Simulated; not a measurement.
# Se_N (0) in a 72-atom cell of GaN (P6_3mc), part 2 of 2

How does the lattice of GaN (P6_3mc) respond to Se_N at charge 0, and which states lie at the filling edge? The model is a cell of 72 host atoms with 1 N taken out and 1 Se put in.

Plane-wave PAW DFT, r2SCAN; relaxation and single points of a defect supercell.

So far: The starting structure; Relaxation, r2SCAN.

## 2. Relaxation, r2SCAN (continued)

Level of this step: plane-wave PAW DFT, r2SCAN; relaxation of all atoms of a defect supercell; PAW set soft_1.

Relaxation path:

```csv
step,energy less that of the first step (eV),largest force component (eV/Å)
1,0.0000,13.5402
2,-6.1964,4.3794
3,-8.3683,0.9904
4,-8.4780,0.1953
5,-8.4804,0.0238
6,-8.4804,0.0181
```

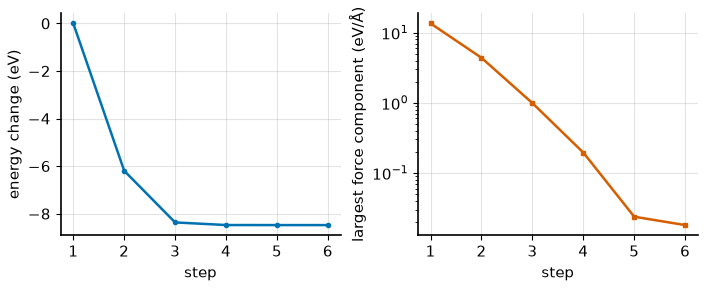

Energy and largest force along the relaxation.

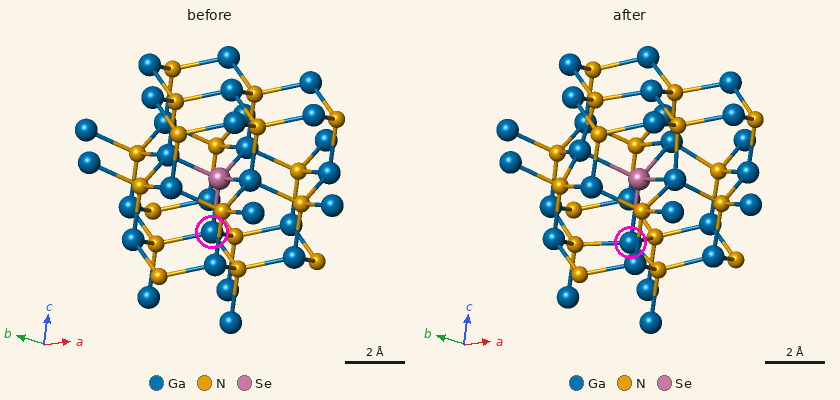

Before and after: the atoms that start within 5 Å of the centre. Ga33, which moves most, is ringed if it is among them.

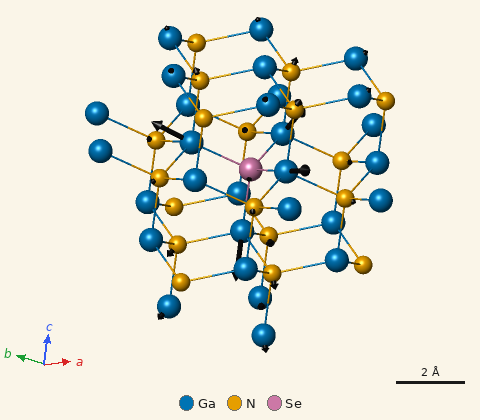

Displacements in the relaxation from the typed sites near the centre, exaggerated; the longest in the cell stands for 0.42 Å.

The atoms that moved most (Å, from the sites as typed, ahead of the random displacement):

```csv
atom,dx,dy,dz,length
Ga33,0.003,-0.001,-0.417,0.417
Ga34,-0.281,0.161,0.131,0.349
Ga58,0.279,0.163,0.132,0.349
Ga26,-0.003,-0.317,0.131,0.343
N60,0.043,0.024,-0.076,0.090
N28,0.001,-0.048,-0.074,0.088
N36,-0.038,0.023,-0.073,0.086
N32,0.000,-0.037,0.070,0.079
```

The largest force component ends at 0.0181 eV/Å, within the tolerance of 0.02 eV/Å. The energy fell by 8.48 eV, counted from the randomly displaced start.

Neighbours of Se35 at the end:

```
atom  distance (Å)
Ga26         2.303
Ga58         2.305
Ga34         2.307
Ga33         2.334
 N67         3.223
 N43         3.225
 N59         3.225
 N27         3.226
 N11         3.228
  N3         3.228
 N36         3.233
 N60         3.236
 N28         3.237
Ga37         3.259
 N40         3.285
 N64         3.285
```

## 3. Levels and charges at this geometry

Defect states can disperse in a cell of this size, so the energy is taken again at a 2×2×2 shifted mesh, on the relaxed structure. This run also reports how far each state near the gap is spread, and the spin density at the nuclei.

The sampling is now a 2×2×2 shifted mesh.

File q0_M1.point/input.yaml:

```yaml
crystal:
  checkpoint: "../q0_M1.relax.run"
  host: checkpoint
basis:
  ecutwfc: 500
  xc_grid: 2
hamiltonian:
  xc: r2scan
  pseudopotentials: { kind: paw, paw: { folder: soft_1 } }
kpoints:
  mp_grid: { grid: [2, 2, 2], shift: [0.5, 0.5, 0.5] }
magnetization:
  spin_polarized: true
  initial_magnetization: 1
  spin_locking: { lock_magnetization: hard }
scf:
  occupations: { method: fermi_dirac, width: 0.01 }
  max_iter: 100
output:
  forces: true
  eigenvalues: true
  charged_corrections:
    epsilon: [5.83, 5.83, 6.02]
    static_epsilon: [10.1, 10.1, 11.19]
    defect_position: [0.555556, 0.444444, 0.437947]
  eigenstates: { localisation: true }
  populations: true
  efg: {}
  band_densities: [{ bands: [v1, v1] }, { bands: [c1, c1] }]
  write_density: true
  write_potential: true
  volumetric_format: npy
checkpoint:
  read: "../q0_M1.relax.run"
  write: "../q0_M1.point.run"
  compress: false
  write_wavefunctions: false
  write_every: 100000
```

Run with:

```console
$ dft run input.yaml --threads 8 --pin off --max-ram 15073MiB --backend cpu --events-out ev --progress --plain --runs-dir out
```

Numbers of over 12 decimals in the logs are rounded to 6 here.

Output:

```text
[...]
crystal.checkpoint: the structure is that of <dir>, a `relax` run, at its step 6: its result, under r2scan at a charge of 0 e; 72 atoms read, 0 with a starting moment; crystal.structure_sha256 for this input is
[...]
Crystal: 72 atoms, lattice volume = 818.845 Å³
Basis set: ecut = 500 eV, 20899 PW (Γ), exchange–correlation on 144×144×160 points (8 copies of the dense FFT grid, shifted against one another)
Bands: 402, of which v1, the nominal top of the filled ones, is band 330 counted from 1 (329 counted from 0)
Symmetry: 1 space group operations
[...]
k-points: 4 of 8 (time reversal used)
[...]
Stability of the state it starts from, as read at its close in the collinear treatment: not read, because the mixer in use, unlike msr1, does not test its closes by its own steps (another_mixer); its run was given moments
Starting moments: Σ|m| = 1 μB on 72 of 72 sites; this step starts from the density that it was given
[...]
SCF iter  10: F=-155439.076701 eV  HF=-155439.076701 eV  |F-HF|=5.06e-9  |Δ(HF+E_count)|=   2.41e-8  Δρ=1.32e-6 (↑1.31e-6 ↓1.32e-6)  dr2=2.83e-8  dr2_τ=1.89e-10  dr2_m=5.09e-10  M=1.000 μB ∫|m|=1.092 μB  ethr=1.30e-11  ⟨swp⟩=6.0  Hψ=16199  notcnv=0
SCF 1 converged in 10 iterations: F = -155439.076701 eV  dr2 = 2.83e-8
[...]
this state was not tested for a lower state beside it, because the mixer in use, unlike msr1, does not test its closes by its own steps (another_mixer; see scf.mixing.algorithm and scf.lower_state_search)
SCF converged after 10 iterations
Magnetization: 1.0000 μB (330.0000 up, 329.0000 down)
Absolute magnetization: 1.0497 μB (∫|ρ↑−ρ↓|, with the PAW one-centre terms)
[...]
Per-site moments (μB) at R_I (Å): [(0.0021997, 0.799737), (0.00267334, 0.799549), (0.014200, 0.785010), [... 69 left out ...]
Free energy (F): -155439.076701 eV
[...]
Internal energy: -155439.076701 eV  (E = F + TS)
E sigma→0 (E₀):  -155439.076701 eV
Fermi energy:    13.237128 (↑ 13.809101, ↓ 11.311594) eV
[...]
--- Forces (eV/Å), atoms counted from 1 ---
  atom   1  Ga    -0.02084026     0.00945639    -0.00143469
  atom   2  Ga     0.00858951    -0.01087651     0.00543699
  atom   3  N      0.00217619    -0.02915610     0.00528993
  [... 7 atoms left out ...]
  atom  11  N      0.00668120     0.04106347     0.02529619
  [... 14 atoms left out ...]
  atom  26  Ga     0.02516755     0.01886721     0.02339040
  [... 6 atoms left out ...]
  atom  33  Ga    -0.01013440     0.00820790     0.01093264
  atom  34  Ga     0.05025496    -0.02342648     0.00053420
  atom  35  Se    -0.01532917     0.00761071    -0.04135259
  [... 1 atom left out ...]
  atom  37  Ga    -0.00403039     0.00765842    -0.00232535
  [... 5 atoms left out ...]
  atom  43  N     -0.03767413    -0.02581585    -0.00347429
  [... 14 atoms left out ...]
  atom  58  Ga    -0.03230267    -0.04047883     0.00392493
  [... 8 atoms left out ...]
  atom  67  N      0.03206831     0.00088371     0.00578660
  [... 5 atoms left out ...]
  max |Σ_I F_I| component: 7.95e-3 eV/Å
--- PAW observables at the nuclei: V_zz in 10²¹ V/m², potentials from the cell's mean, atoms counted from 1 ---
  [... 4 lines on atoms farther from the defect left out ...]
  atom   3  N  V_zz =    -1.528801   η = 0.9102   by run symmetry: allowed
            electrostatic potential = -518.224165 V   contact ρ = 1412.645215 e/Å³   contact ρ_s (e/Å³): all electrons +0.573917, valence +0.562693
  [... 14 lines on atoms farther from the defect left out ...]
  atom  11  N  V_zz =    -1.441773   η = 0.9609   by run symmetry: allowed
[...]
atom  26  Ga V_zz =   +10.228689   η = 0.0548   by run symmetry: allowed
[...]
atom  33  Ga V_zz =   +12.423811   η = 0.0149   by run symmetry: allowed
[...]
atom  34  Ga V_zz =   +10.398520   η = 0.0548   by run symmetry: allowed
[...]
atom  35  Se V_zz =    +1.348185   η = 0.2280   by run symmetry: allowed
[...]
atom  37  Ga V_zz =    +1.006585   η = 0.2003   by run symmetry: allowed
[...]
atom  43  N  V_zz =    -1.445394   η = 0.9771   by run symmetry: allowed
[...]
atom  58  Ga V_zz =   +10.324241   η = 0.0483   by run symmetry: allowed
[...]
atom  67  N  V_zz =    -1.555493   η = 0.9366   by run symmetry: allowed
[...]
--- Band table (eV; the first three rows and the last of 8) ---
[...]
[... further k-points left out ...]
--- Löwdin populations: 72 sites ---
  site symbol       q [e]    m [muB]
     0     Ga     12.1503     0.0109
     1     Ga     12.1470     0.0121
     2      N      5.8208     0.0168
  [... 7 atoms left out ...]
    10      N      5.8204     0.0175
  [... 14 atoms left out ...]
    25     Ga     12.2798     0.0200
  [... 6 atoms left out ...]
    32     Ga     12.2602     0.0123
    33     Ga     12.2804     0.0212
    34     Se     15.9972     0.0000
  [... 1 atom left out ...]
    36     Ga     12.1633     0.0238
  [... 5 atoms left out ...]
    42      N      5.8206     0.0176
  [... 14 atoms left out ...]
    57     Ga     12.2806     0.0211
  [... 8 atoms left out ...]
    66      N      5.8208     0.0173
  [... 5 atoms left out ...]
  spilling = 0.001738 (of n_electrons = 659.000000)
--- Band densities, each state counted as filled ---
  window                                       electrons  max residual (eV)  cut levels
  bands: [v1, v1]                    1.000000 + 1.000000             1.4e-4           0
  bands: [c1, c1]                    1.000000 + 1.000000             1.5e-4           0
```

It took 3.3 min on 8 threads of Arm Neoverse V2, shared host; peak memory 9.9 GiB.

Under r2SCAN at a 2×2×2 shifted mesh the largest force component on this structure is 0.05 eV/Å.

From eigenstates.tsv, first k-point; energies on the run's zero. The participation number counts the atoms that a state is spread over, of 72; bands count from 0.

```csv
spin,band,energy (eV),occupation,participation,largest share on,share
down,323,9.100,1.00,40.0,N15,0.04
down,324,9.142,1.00,38.0,Se35,0.06
down,325,9.172,1.00,44.3,N4,0.04
down,326,9.201,1.00,42.8,Se35,0.05
down,327,9.406,1.00,47.2,N60,0.04
down,328,9.461,1.00,46.1,Se35,0.04
down,329,13.574,0.00,66.9,N19,0.02
down,330,14.231,0.00,46.1,Ga26,0.06
down,331,14.344,0.00,53.8,Ga34,0.05
down,332,14.540,0.00,61.4,Ga58,0.04
down,333,14.567,0.00,61.4,N28,0.03
up,324,9.115,1.00,38.0,Se35,0.06
up,325,9.146,1.00,44.1,N4,0.04
up,326,9.176,1.00,42.6,Se35,0.05
up,327,9.379,1.00,47.1,N60,0.04
up,328,9.435,1.00,46.0,Se35,0.04
up,329,13.504,1.00,66.0,N19,0.03
up,330,14.148,0.00,44.0,Ga26,0.06
up,331,14.275,0.00,51.2,Ga34,0.06
up,332,14.487,0.00,60.4,Ga58,0.04
up,333,14.524,0.00,61.7,N28,0.03
up,334,14.672,0.00,61.9,N40,0.03
```

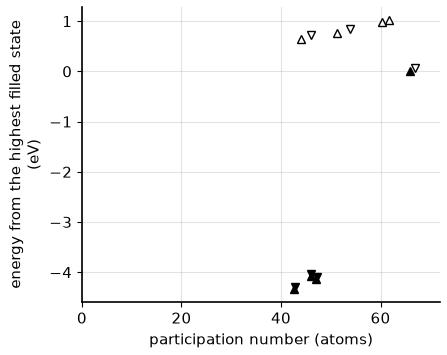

States next to the filling edge at the first k-point: energy against spread. Filled marks are occupied, open marks empty; triangles up and down are the spins.

Löwdin populations of the atoms near the centre, and their excess over far atoms of the same element, which can also hold differences between inequivalent host sites (the log counts sites from 0):

```
atom  distance from the centre (Å)  electrons  excess
Se35                          0.04     15.997       -
Ga26                          2.29     12.280   0.123
Ga34                          2.29     12.280   0.123
Ga58                          2.29     12.281   0.123
Ga33                          2.37     12.260   0.103
Ga37                          3.22     12.163   0.006
 N43                          3.22      5.821  -0.003
 N67                          3.23      5.821  -0.003
```

The atoms' spheres hold 0.59 of the 1 μB, none over 0.03 μB.

Contact couplings A = (2/3) μ0 ge μB gN μN ρs / (2S h), for each element's most abundant magnetic isotope:

| atom | isotope | distance from the centre (Å) | contact spin density (e/Å³) | A (MHz) |
| --- | --- | --- | --- | --- |
| Ga37 | 69Ga | 3.22 | 1.88 | 299.6 |
| Ga66 | 69Ga | 3.74 | 0.879 | 140.2 |
| Ga2 | 69Ga | 3.74 | 0.875 | 139.5 |
| Ga50 | 69Ga | 3.74 | 0.852 | 135.9 |
| Ga17 | 69Ga | 5.85 | 0.786 | 125.3 |
| Ga34 | 69Ga | 2.29 | 0.779 | 124.1 |
| Ga58 | 69Ga | 2.29 | 0.768 | 122.4 |
| Ga65 | 69Ga | 3.74 | 0.755 | 120.3 |
| Ga1 | 69Ga | 3.75 | 0.740 | 117.9 |
| Ga41 | 69Ga | 3.74 | 0.734 | 117.0 |

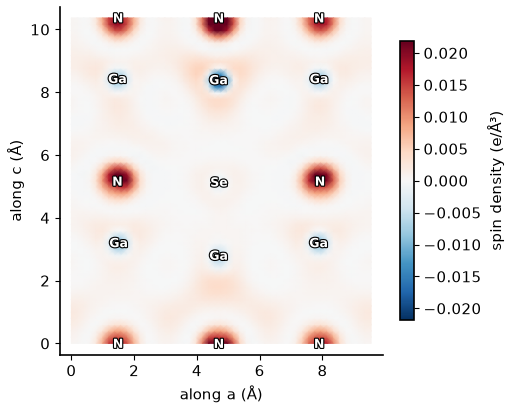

Spin density in the ac plane at fractional y = 0.444, through the centre, with atoms of Ga and N and Se within 0.45 Å of it.

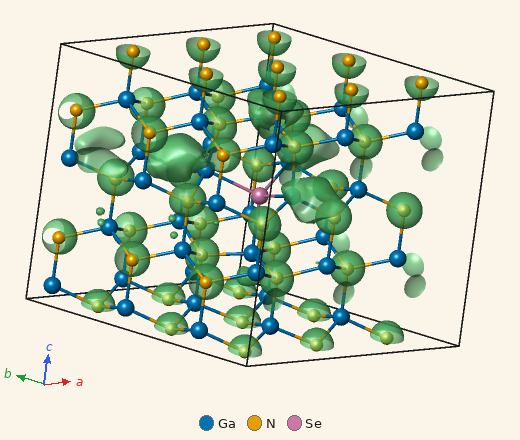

Surfaces of spin density = ±0.0031 e/Å³, which hold about 50 % of the integral of its size. The two colours are the two signs.

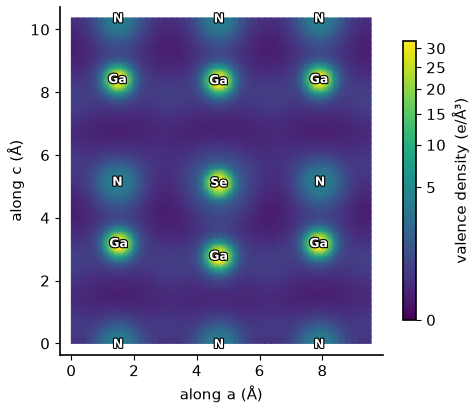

Valence density in the ac plane at fractional y = 0.444, through the centre, with atoms of Ga and N and Se within 0.45 Å of it. It is the smooth field of the valence electrons, not physical close to the nuclei. The colour scale is stretched toward low values.

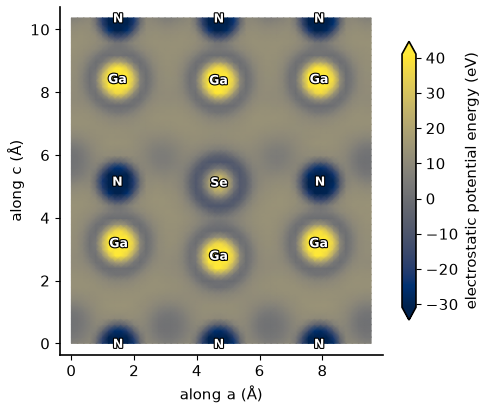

Electrostatic potential energy in the ac plane at fractional y = 0.444, through the centre, with atoms of Ga and N and Se within 0.45 Å of it. With pseudopotentials it is smooth inside the atoms' cores, unlike the true potential.

## 4. Outcome

```yaml
charge: 0
total_moment: 1.00 μB, locked in the input
energy_gained_in_the_first_finished_relaxation_of_this_state_as_set_up: 8.48 eV, from the randomly displaced start
largest_displacement_from_the_ideal_sites: 0.42 Å
neighbours_of_se35: Ga 2.30, Ga 2.30, Ga 2.31, Ga 2.33, N 3.22, N 3.22, N 3.22, N 3.23, N 3.23, N 3.23, N 3.23, N 3.24, N 3.24, Ga 3.26 Å
move_of_se35_off_its_site: 0.04 Å
states_at_the_filling_edge: highest filled above lowest empty
```

At charge 0 the cell relaxes by 8.48 eV from its start (a figure that depends in part on that start) in its first finished relaxation; after the last one (r2SCAN) atoms stand up to 0.42 Å from the ideal sites. The energy fell by 8.480 eV from the randomly displaced start; against the sites as typed, Ga33 ends farthest off, by 0.42 Å. Under r2SCAN at a 2×2×2 shifted mesh, the highest filled level lies above the lowest empty one, over k-points or spin channels, under a smearing of 0.01 eV. Under r2SCAN the spin or a carrier reads as spread out; as far as it is, those hyperfine couplings shrink as the cell grows and aren't those of a centre alone. Keep in mind: r2SCAN makes the gap too small and tends to spread out bound carriers.

[Logs are printed without paths, hosts, clocks, repeated set-up lines and the standing remarks that a program may print on its own settings, such as how far it seeks lower states.]

[Hosts, paths, dates, database ids (printed as entryN), source tags and the programs' standing remarks are cut or masked in the printed files.]

[A defect's name tells the site on which it was built; relaxed atoms can leave that site.]

[For some hosts the program warned that the k-mesh of the response run may be too coarse for force constants and the static dielectric constant; such warnings are not shown here.]
